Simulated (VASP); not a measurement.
# NiTe2 (Melonite): magnetic orders, part 2 of 4

Is NiTe2 (Melonite) a ferromagnet or an antiferromagnet at this level? The start is a cell from a database of measured crystal structures.

VASP 6.6.1, plane waves and PAW; the level of theory is named at each step.

So far, largest spin moment in the PAW sphere (μB): step 2 (magnetic order, 3 atoms, start order ferro) 0.662.

The database entry behind the starting cell differs from later determinations by our own check (c about 0.7 % long), so it need not match the best structure at ambient conditions.

## Step 3: Magnetic order, 6 atoms, start order antiferro q=(0,1/2,1/2)

This step: PBE, DFT+U (Ni d 6 eV), spin-polarised, from moments of both signs; plane waves and PAW (Ni, Te) (VASP 6.6.1).

System of this step: NiTe2 (Melonite). Symmetry: P-3m1, No. 164, trigonal system. The conventional cell has a = 3.861 Å, b = 3.861 Å, c = 5.297 Å, α = 90.00°, β = 90.00°, γ = 120.00°. Nearest to Ni lie 6 Te at 2.59 Å. Nearest to Te lie 3 Ni at 2.59 Å. Farther neighbours and most contacts between anions are not listed.

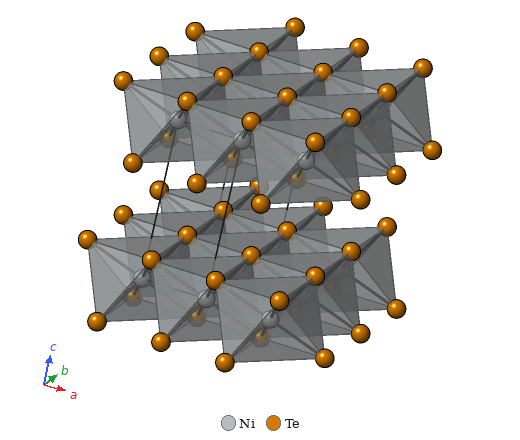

The cell of this step (nickel light grey, tellurium orange). 2×1×1 cells are drawn. Some periodic images of atoms are drawn too.

Contents of INCAR:

```
SYSTEM = NiTe2
PREC = Accurate
ENCUT = 350
EDIFF = 1E-06
NELM = 150
ISMEAR = -1
SIGMA = 0.1
LREAL = .FALSE.
ALGO = Normal
GGA = PE
NBANDS = 31
ISPIN = 2
MAGMOM = 2 -2 0 0 0 0
LDAU = .TRUE.
LDAUTYPE = 2
LDAUL = 2 -1
LDAUU = 6 0
LDAUJ = 0 0
LDAUPRINT = 1
LASPH = .TRUE.
LMAXMIX = 4
LORBIT = 11
LWAVE = .FALSE.
LCHARG = .TRUE.
KPAR = 4
AMIX = 0.2
BMIX = 1E-04
AMIX_MAG = 0.8
BMIX_MAG = 1E-04
```

Contents of POSCAR:

```
NiTe2
1.0
    3.8610000000      0.0000000000      0.0000000000
   -3.8610000000      6.6874481680      0.0000000000
   -1.9305000000      3.3437240840      5.2970000000
Ni Te
2 4
Direct
    0.0000000000      0.0000000000      0.0000000000
    0.0000000000      0.5000000000      0.0000000000
    0.3333333333      0.2083333333      0.2500000000
    0.3333333333      0.7083333333      0.2500000000
    0.6666666667      0.7916666666      0.7500000000
    0.6666666667      0.2916666666      0.7500000000
```

Contents of KPOINTS:

```
Automatic mesh
0
Gamma
10 5 10
0 0 0
```

PAW data sets: Ni and Te (PBE family, release 64).

The run is started by

```console
mpirun -np 4 vasp_std
```

Log:

```text
[banner, memory and clock lines left out]
running    4 mpi-ranks, on    1 nodes
 distrk:  each k-point on    1 cores,    4 groups
 distr:  one band on    1 cores,    1 groups

 POSCAR found type information on POSCAR NiTe
 POSCAR found :  2 types and       6 ions
 LDA part: xc-table for (Slater+PW92), standard interpolation
 POSCAR, INCAR and KPOINTS ok, starting setup
 FFT: planning ... GRIDC
 FFT: planning ... GRID_SOFT
 FFT: planning ... GRID
 WAVECAR not read
 entering main loop
       N       E                     dE             d eps       ncg     rms          rms(c)
DAV:   1     0.241712482514E+03    0.24171E+03   -0.13981E+04 17500   0.976E+02
DAV:   2     0.307290206880E+01   -0.23864E+03   -0.22894E+03 19046   0.247E+02
DAV:   3    -0.161857558650E+02   -0.19259E+02   -0.18833E+02 20719   0.854E+01
DAV:   4    -0.166857611220E+02   -0.50001E+00   -0.49915E+00 21511   0.140E+01
DAV:   5    -0.166991514656E+02   -0.13390E-01   -0.13389E-01 22544   0.233E+00    0.177E+01
DAV:   6    -0.176963098540E+02   -0.99716E+00   -0.59377E+00 22022   0.318E+01    0.139E+01
DAV:   7    -0.176181998659E+02    0.78110E-01   -0.12164E+00 21808   0.239E+01    0.942E+00
DAV:   8    -0.177900727358E+02   -0.17187E+00   -0.93739E-01 27402   0.160E+01    0.494E+00
DAV:   9    -0.178235268473E+02   -0.33454E-01   -0.65392E-01 21312   0.115E+01    0.295E+00
DAV:  10    -0.178592858313E+02   -0.35759E-01   -0.11404E-01 26915   0.627E+00    0.126E+00
DAV:  11    -0.178637255745E+02   -0.44397E-02   -0.27641E-02 22709   0.250E+00    0.790E-01
DAV:  12    -0.178668991631E+02   -0.31736E-02   -0.15328E-02 27510   0.199E+00    0.430E-01
DAV:  13    -0.178695900905E+02   -0.26909E-02   -0.10910E-02 26803   0.119E+00    0.271E-01
DAV:  14    -0.178717810287E+02   -0.21909E-02   -0.53780E-03 30522   0.117E+00    0.207E-01
DAV:  15    -0.178751814984E+02   -0.34005E-02   -0.14384E-02 27477   0.172E+00    0.235E-01
DAV:  16    -0.178759008412E+02   -0.71934E-03   -0.25813E-03 22184   0.338E-01    0.224E-01
DAV:  17    -0.178773037656E+02   -0.14029E-02   -0.37100E-03 26651   0.101E+00    0.203E-01
DAV:  18    -0.178786286382E+02   -0.13249E-02   -0.23315E-02 26742   0.252E+00    0.237E-01
DAV:  19    -0.178770107885E+02    0.16178E-02   -0.41222E-02 27975   0.283E+00    0.349E-01
DAV:  20    -0.178793157673E+02   -0.23050E-02   -0.86935E-03 24912   0.123E+00    0.123E-01
DAV:  21    -0.178794190868E+02   -0.10332E-03   -0.43921E-04 21107   0.162E-01    0.111E-01
DAV:  22    -0.178795529025E+02   -0.13382E-03   -0.24986E-04 28497   0.235E-01    0.948E-02
DAV:  23    -0.178796999950E+02   -0.14709E-03   -0.26340E-03 28047   0.838E-01    0.414E-02
DAV:  24    -0.178798192592E+02   -0.11926E-03   -0.73360E-04 26151   0.228E-01    0.228E-02
DAV:  25    -0.178798524139E+02   -0.33155E-04   -0.18839E-04 27341   0.160E-01    0.269E-02
DAV:  26    -0.178798712353E+02   -0.18821E-04   -0.16792E-04 25287   0.155E-01    0.185E-02
DAV:  27    -0.178798773642E+02   -0.61289E-05   -0.80083E-05 24957   0.106E-01    0.209E-02
DAV:  28    -0.178798806540E+02   -0.32899E-05   -0.13786E-05 23930   0.307E-02    0.160E-02
DAV:  29    -0.178798817542E+02   -0.11001E-05   -0.15086E-06 10563   0.218E-02    0.125E-02
DAV:  30    -0.178798820096E+02   -0.25546E-06   -0.20985E-06 11524   0.151E-02
   1 F= -.17879882E+02 E0= -.17827967E+02  d E =-.103830E+00  mag=     0.0000
```

It took 3.7 min on 4 MPI ranks of AMD EPYC 9R45, shared host; peak memory 2.3 GiB; 13 min of CPU time.

OUTCAR, selected parts (step 3):

```text
  LATTYP: Found a body centered orthorhombic cell.
 ALAT       =     3.8610000000
 B/A-ratio  =     1.7320508076
 C/A-ratio  =     2.7438487438

 Subroutine GETGRP returns: Found  4 space group operations
 (whereof  4 operations were pure point group operations)

The static configuration has the point symmetry C_2h.

 Found    141 irreducible k-points:

   k-points           NKPTS =    141   k-points in BZ     NKDIM =    141   number of bands    NBANDS=     31

   dimension x,y,z NGX =    24 NGY =   48 NGZ =   40
   dimension x,y,z NGXF=    48 NGYF=   96 NGZF=   80

   ENCUT  =  350.0 eV  25.72 Ry    5.07 a.u.   5.89 11.78 10.00*2*pi/ulx,y,z

   NELECT =      44.0000    total number of electrons

atom =   1  type =  1  l = 2

 onsite density matrix

spin component  1

  0.9249  0.0000  0.0000  0.0241  0.0000
  0.0000  0.8951  0.0009  0.0000  0.0366
  0.0000  0.0009  0.9424  0.0000 -0.0001
  0.0241  0.0000  0.0000  0.9140  0.0000
  0.0000  0.0366 -0.0001  0.0000  0.9174

spin component  2

  0.8015  0.0000 -0.0000  0.1903  0.0000
  0.0000  0.7709 -0.0022 -0.0000  0.1220
 -0.0000 -0.0022  0.9357 -0.0000 -0.0001
  0.1903 -0.0000 -0.0000  0.6735  0.0000
  0.0000  0.1220 -0.0001  0.0000  0.8513

 occupancies and eigenvectors

  o =  0.5368  v =  0.0000  0.0000  0.0000  0.0000  0.0000  0.5836 -0.0000 -0.0000 -0.8120  0.0000      0.0000  0.0000  0.0000  0.0000  0.0000  0.0000  0.0000  0.0000  0.0000  0.0000
  o =  0.6827  v =  0.0000  0.0000  0.0000  0.0000  0.0000  0.0000  0.8102  0.0069 -0.0000 -0.5861      0.0000  0.0000  0.0000  0.0000  0.0000  0.0000  0.0000  0.0000  0.0000  0.0000
  o =  0.8680  v = -0.0000  0.8036 -0.0113  0.0000 -0.5951  0.0000  0.0000  0.0000  0.0000  0.0000      0.0000  0.0000  0.0000  0.0000  0.0000  0.0000  0.0000  0.0000  0.0000  0.0000
  o =  0.8947  v =  0.6240  0.0000 -0.0000 -0.7814 -0.0000  0.0000  0.0000  0.0000  0.0000  0.0000      0.0000  0.0000  0.0000  0.0000  0.0000  0.0000  0.0000  0.0000  0.0000  0.0000
  o =  0.9353  v =  0.0000  0.0000  0.0000  0.0000  0.0000 -0.0000 -0.1751 -0.9514 -0.0000 -0.2533      0.0000  0.0000  0.0000  0.0000  0.0000  0.0000  0.0000  0.0000  0.0000  0.0000
  o =  0.9383  v =  0.0000  0.0000  0.0000  0.0000  0.0000  0.8120  0.0000 -0.0000  0.5836  0.0000      0.0000  0.0000  0.0000  0.0000  0.0000  0.0000  0.0000  0.0000  0.0000  0.0000
  o =  0.9400  v =  0.0000  0.0000  0.0000  0.0000  0.0000 -0.0000  0.5594 -0.3078 -0.0000  0.7696      0.0000  0.0000  0.0000  0.0000  0.0000  0.0000  0.0000  0.0000  0.0000  0.0000
  o =  0.9423  v = -0.0000 -0.1111  0.9794 -0.0000 -0.1687  0.0000  0.0000  0.0000  0.0000  0.0000      0.0000  0.0000  0.0000  0.0000  0.0000  0.0000  0.0000  0.0000  0.0000  0.0000
  o =  0.9442  v =  0.7814  0.0000  0.0000  0.6240  0.0000  0.0000  0.0000  0.0000  0.0000  0.0000      0.0000  0.0000  0.0000  0.0000  0.0000  0.0000  0.0000  0.0000  0.0000  0.0000
  o =  0.9446  v =  0.0000 -0.5847 -0.2017  0.0000 -0.7858  0.0000  0.0000  0.0000  0.0000  0.0000      0.0000  0.0000  0.0000  0.0000  0.0000  0.0000  0.0000  0.0000  0.0000  0.0000

atom =   2  type =  1  l = 2

 onsite density matrix

spin component  1

spin component  2

 occupancies and eigenvectors

  o =  0.5368  v =  0.5836 -0.0000 -0.0000 -0.8120  0.0000  0.0000  0.0000  0.0000  0.0000  0.0000      0.0000  0.0000  0.0000  0.0000  0.0000  0.0000  0.0000  0.0000  0.0000  0.0000
  o =  0.6827  v =  0.0000  0.8102  0.0069 -0.0000 -0.5861  0.0000  0.0000  0.0000  0.0000  0.0000      0.0000  0.0000  0.0000  0.0000  0.0000  0.0000  0.0000  0.0000  0.0000  0.0000
  o =  0.8680  v =  0.0000  0.0000  0.0000  0.0000  0.0000  0.0000  0.8036 -0.0113 -0.0000 -0.5951      0.0000  0.0000  0.0000  0.0000  0.0000  0.0000  0.0000  0.0000  0.0000  0.0000
  o =  0.8947  v =  0.0000  0.0000  0.0000  0.0000  0.0000  0.6240 -0.0000  0.0000 -0.7814  0.0000      0.0000  0.0000  0.0000  0.0000  0.0000  0.0000  0.0000  0.0000  0.0000  0.0000
  o =  0.9353  v = -0.0000 -0.1751 -0.9514 -0.0000 -0.2533  0.0000  0.0000  0.0000  0.0000  0.0000      0.0000  0.0000  0.0000  0.0000  0.0000  0.0000  0.0000  0.0000  0.0000  0.0000
  o =  0.9383  v =  0.8120  0.0000 -0.0000  0.5836  0.0000  0.0000  0.0000  0.0000  0.0000  0.0000      0.0000  0.0000  0.0000  0.0000  0.0000  0.0000  0.0000  0.0000  0.0000  0.0000
  o =  0.9400  v = -0.0000  0.5594 -0.3078 -0.0000  0.7696  0.0000  0.0000  0.0000  0.0000  0.0000      0.0000  0.0000  0.0000  0.0000  0.0000  0.0000  0.0000  0.0000  0.0000  0.0000
  o =  0.9423  v =  0.0000  0.0000  0.0000  0.0000  0.0000  0.0000 -0.1111  0.9794  0.0000 -0.1687      0.0000  0.0000  0.0000  0.0000  0.0000  0.0000  0.0000  0.0000  0.0000  0.0000
  o =  0.9442  v =  0.0000  0.0000  0.0000  0.0000  0.0000  0.7814 -0.0000 -0.0000  0.6240 -0.0000      0.0000  0.0000  0.0000  0.0000  0.0000  0.0000  0.0000  0.0000  0.0000  0.0000
  o =  0.9446  v =  0.0000  0.0000  0.0000  0.0000  0.0000 -0.0000 -0.5847 -0.2017 -0.0000 -0.7858      0.0000  0.0000  0.0000  0.0000  0.0000  0.0000  0.0000  0.0000  0.0000  0.0000

 E-fermi :   7.8989

 spin component 1
 k-point     1 :       0.0000    0.0000    0.0000
  band No.  band energies     occupation
    ...
     15       5.0609      1.00000
     16       5.4237      1.00000
     17       5.4763      1.00000
     18       6.0896      1.00000
     19       7.6562      0.91886
     20       8.1032      0.11478
     21       8.3873      0.00751
     22       8.3963      0.00687
     23       8.5647      0.00128
     24       9.1420      0.00000
    ...

 k-point     2 :       0.1000   -0.0000   -0.0000
  band No.  band energies     occupation
    ...
     17       5.4480      1.00000
     18       5.7276      1.00000
     19       6.8431      0.99997
     20       7.3343      0.99648
     21       7.7306      0.84327
     22       8.5620      0.00132
     23       8.9969      0.00002
     24       9.3508      0.00000
     25       9.5113      0.00000
     26      10.2047      0.00000
    ...

 k-point     3 :       0.2000   -0.0000   -0.0000
  band No.  band energies     occupation
    ...
     17       5.3660      1.00000
     18       5.5223      1.00000
     19       5.8361      1.00000
     20       6.2666      1.00000
     21       6.9586      0.99992
     22       7.9044      0.48628
     23       9.3931      0.00000
     24       9.5487      0.00000
     25       9.8397      0.00000
     26       9.9307      0.00000
    ...

 k-point     4 :       0.3000   -0.0000   -0.0000
  band No.  band energies     occupation
    ...
     18       5.3223      1.00000
     19       5.7100      1.00000
     20       5.9050      1.00000
     21       6.3100      1.00000
     22       7.1047      0.99964
     23       8.8959      0.00005
     24       9.4209      0.00000
     25       9.7174      0.00000
     26      10.0720      0.00000
     27      11.6771      0.00000
    ...

  Total        0.2372925      0.1732503     -0.0087436      0.0000000     -0.3564313      0.0000000
  in kB        2.7797410      2.0295245     -0.1024258      0.0000000     -4.1753821      0.0000000
  external PRESSURE =       1.5689466 kB  Pullay stress =       0.0000000 kB

  energy-cutoff  :      350.00
  volume of cell :      136.77
      direct lattice vectors                 reciprocal lattice vectors
     3.861000000  0.000000000  0.000000000     0.259000259  0.149533869  0.000000000
    -3.861000000  6.687448168  0.000000000     0.000000000  0.149533869 -0.094393053
    -1.930500000  3.343724084  5.297000000     0.000000000  0.000000000  0.188786105

 POSITION                                       TOTAL-FORCE (eV/Angst)
 -----------------------------------------------------------------------------------
      0.00000      0.00000      0.00000        -0.000000      0.000000      0.000000
     -1.93050      3.34372      0.00000        -0.000000      0.000000      0.000000
      0.00000      2.22915      1.32425        -0.000000     -0.029342     -0.000475
     -1.93050      5.57287      1.32425        -0.000000     -0.029342     -0.000475
     -1.93050      7.80202      3.97275         0.000000      0.029342      0.000475
      0.00000      4.45830      3.97275         0.000000      0.029342      0.000475
 -----------------------------------------------------------------------------------
    total drift:                               -0.000000      0.000000      0.000000

  FREE ENERGIE OF THE ION-ELECTRON SYSTEM (eV)
  ---------------------------------------------------
  free  energy   TOTEN  =       -17.8798820096 eV

  energy  without entropy=      -17.7760519388  energy(sigma->0) =      -17.82796697

 total charge
# of ion       s       p       d       tot
------------------------------------------
    1        0.414   0.462   8.596   9.471
    2        0.414   0.462   8.596   9.471
    3        1.404   1.863   0.054   3.322
    4        1.404   1.863   0.054   3.322
    5        1.404   1.863   0.054   3.322
    6        1.404   1.863   0.054   3.322
--------------------------------------------------
tot          6.445   8.375  17.410  32.229

 magnetization (x)
# of ion       s       p       d       tot
------------------------------------------
    1        0.003  -0.002   0.562   0.562
    2       -0.003   0.002  -0.562  -0.562
    3       -0.003   0.044  -0.001   0.040
    4        0.003  -0.044   0.001  -0.040
    5       -0.003   0.044  -0.001   0.040
    6        0.003  -0.044   0.001  -0.040
--------------------------------------------------
tot          0.000   0.000   0.000   0.000

[... 6 further parts left out ...]
```

The magnetic state follows from one typed start and may not be the lowest.

This step gave:

```
electronic cycles       : 30
electrons               : 44
free energy (TOTEN)     : -17.88 eV
energy at zero smearing : -17.83 eV
Fermi energy            : 7.899 eV
```

Spin moment in the PAW sphere by atom:

```csv
atom,spin moment in the PAW sphere (μB)
Ni1,0.562
Ni2,-0.562
Te3,0.040
Te4,-0.040
Te5,0.040
Te6,-0.040
```

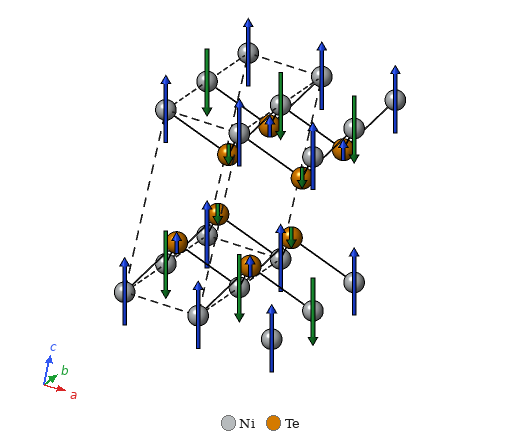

Spin moment in the PAW sphere as arrows, the longest 0.562 μB. Up and down stand for the sign. Arrows give size and sign along the axis of quantisation, drawn up and down the page. Each arrow also spans its atom, so small moments look longer than they are. The two directions have two colours. Bonds to atoms that aren't drawn are left out. 2×1×1 cells are drawn. Some periodic images of atoms are drawn too.

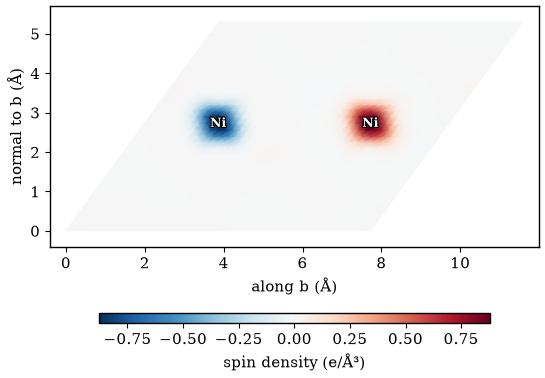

Spin density in the bc plane at fractional x = 0.000, with atoms of Ni within 0.2 Å of it. The map starts off the cell's origin, so that atoms lie inside it.

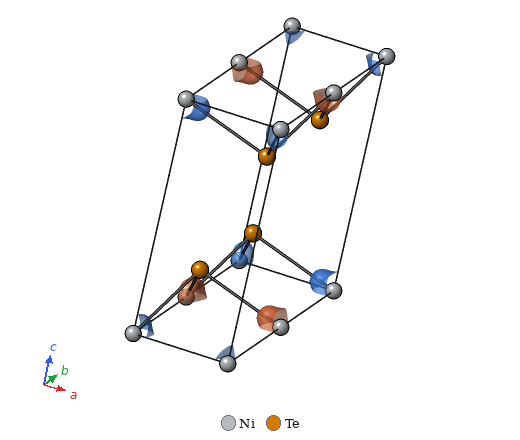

Surfaces of spin density = ±0.26 e/Å³, which hold about 50 % of the integral of its size. The two colours are the two signs. Bonds to atoms that aren't drawn are left out.

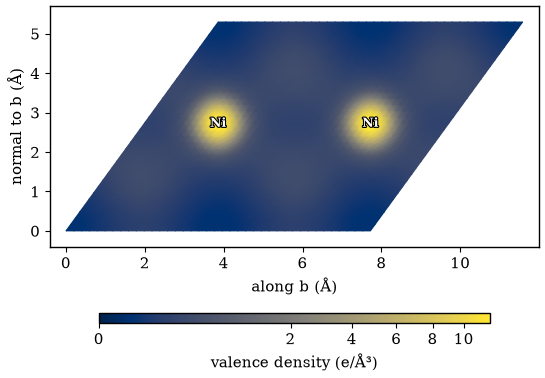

Valence density in the bc plane at fractional x = 0.000, with atoms of Ni within 0.2 Å of it. It is the smooth field of the valence electrons, not physical close to the nuclei. The map starts off the cell's origin, so that atoms lie inside it. The colour scale is stretched toward low values.

The largest moment at the end is 0.56 μB, and the moments of the cell sum to 0.00 μB.

## Step 4: Magnetic order, 6 atoms, start order antiferro q=(0,0,1/2)

Changes to INCAR since step 3:

```diff
@@ -23,3 +23,3 @@
 LWAVE = .FALSE.
-LCHARG = .TRUE.
+LCHARG = .FALSE.
 KPAR = 4
```

Contents of POSCAR:

```
NiTe2
1.0
    3.8610000000      0.0000000000      0.0000000000
   -1.9305000000      3.3437240840      0.0000000000
    0.0000000000      0.0000000000     10.5940000000
Ni Te
2 4
Direct
    0.0000000000      0.0000000000      0.0000000000
    0.0000000000      0.0000000000      0.5000000000
    0.3333333333      0.6666666667      0.1250000000
    0.3333333333      0.6666666667      0.6250000000
    0.6666666667      0.3333333333      0.3750000000
    0.6666666667      0.3333333333      0.8750000000
```

Contents of KPOINTS:

```
Automatic mesh
0
Gamma
8 8 3
0 0 0
```

The run is started by

```console
mpirun -np 4 vasp_std
```

Log:

```text
[... set-up lines as in an earlier step ...]
 entering main loop
       N       E                     dE             d eps       ncg     rms          rms(c)
DAV:   1     0.240519488018E+03    0.24052E+03   -0.13983E+04  3116   0.977E+02
DAV:   2     0.281637064341E+01   -0.23770E+03   -0.22854E+03  3404   0.246E+02
DAV:   3    -0.160364671622E+02   -0.18853E+02   -0.18458E+02  3682   0.843E+01
DAV:   4    -0.165224127358E+02   -0.48595E+00   -0.48519E+00  3852   0.138E+01
[...]
DAV:  27    -0.178379039134E+02   -0.10235E-04   -0.42871E-05  4732   0.866E-02    0.105E-02
DAV:  28    -0.178379064542E+02   -0.25409E-05   -0.53493E-06  3031   0.167E-02    0.110E-02
DAV:  29    -0.178379064669E+02   -0.12688E-07   -0.11768E-07  1823   0.440E-03
   1 F= -.17837906E+02 E0= -.17778149E+02  d E =-.119514E+00  mag=     0.0000
```

Run time: 50 s. Hardware: 4 MPI ranks; peak memory 1 GiB.

OUTCAR, selected parts (step 4):

```text
  Total       -1.3809203     -1.3809203     -1.1941180      0.0000000      0.0000000      0.0000000
  in kB      -16.1766654    -16.1766654    -13.9883860      0.0000000      0.0000000      0.0000000
  external PRESSURE =     -15.4472389 kB  Pullay stress =       0.0000000 kB

 POSITION                                       TOTAL-FORCE (eV/Angst)
 -----------------------------------------------------------------------------------
      0.00000      0.00000      0.00000         0.000000      0.000000     -0.000000
      0.00000      0.00000      5.29700         0.000000      0.000000     -0.000000
     -0.00000      2.22915      1.32425        -0.000000      0.000000     -0.208065
     -0.00000      2.22915      6.62125         0.000000     -0.000000     -0.208065
      1.93050      1.11457      3.97275        -0.000000      0.000000      0.208065
      1.93050      1.11457      9.26975         0.000000     -0.000000      0.208065
 -----------------------------------------------------------------------------------
    total drift:                               -0.000000      0.000000      0.000000

  FREE ENERGIE OF THE ION-ELECTRON SYSTEM (eV)
  ---------------------------------------------------
  free  energy   TOTEN  =       -17.8379064669 eV

  energy  without entropy=      -17.7183924921  energy(sigma->0) =      -17.77814948

 magnetization (x)
# of ion       s       p       d       tot
------------------------------------------
    1        0.000   0.000   0.013   0.013
    2       -0.000  -0.000  -0.013  -0.013
    3        0.000  -0.002  -0.000  -0.001
    4       -0.000   0.002   0.000   0.001
    5       -0.000   0.002   0.000   0.001
    6        0.000  -0.002  -0.000  -0.001
--------------------------------------------------
tot          0.000   0.000   0.000   0.000

[... 3 further parts left out ...]
[key lines of the parts left out:]
E-fermi :   7.9006
```

A U on the itinerant d states of such a compound is hard to justify; it moves the bands at the Fermi level.

Spin moment in the PAW sphere by atom:

```csv
atom,spin moment in the PAW sphere (μB)
Ni1,0.0130
Ni2,-0.0130
Te3,-0.0010
Te4,0.0010
Te5,0.0010
Te6,-0.0010
```

The largest moment at the end is 0.01 μB, and the moments of the cell sum to 0.00 μB.

(Continued in part 3 of 4.)

[Lines on the potential files, build, host, timing and source positions are cut from VASP's logs without a mark.]

[Logs are printed without paths, hosts, clocks, repeated set-up lines and the standing remarks that a program may print on its own settings, such as how far it seeks lower states.]

[Hosts, paths, dates, database ids (printed as entryN), source tags and the programs' standing remarks are cut or masked in the printed files.]

[Runs that stopped without an error message from VASP are left out.]

[In band tables of VASP the shares of atoms and orbitals are scaled to a sum of 1 inside the atoms' spheres.]
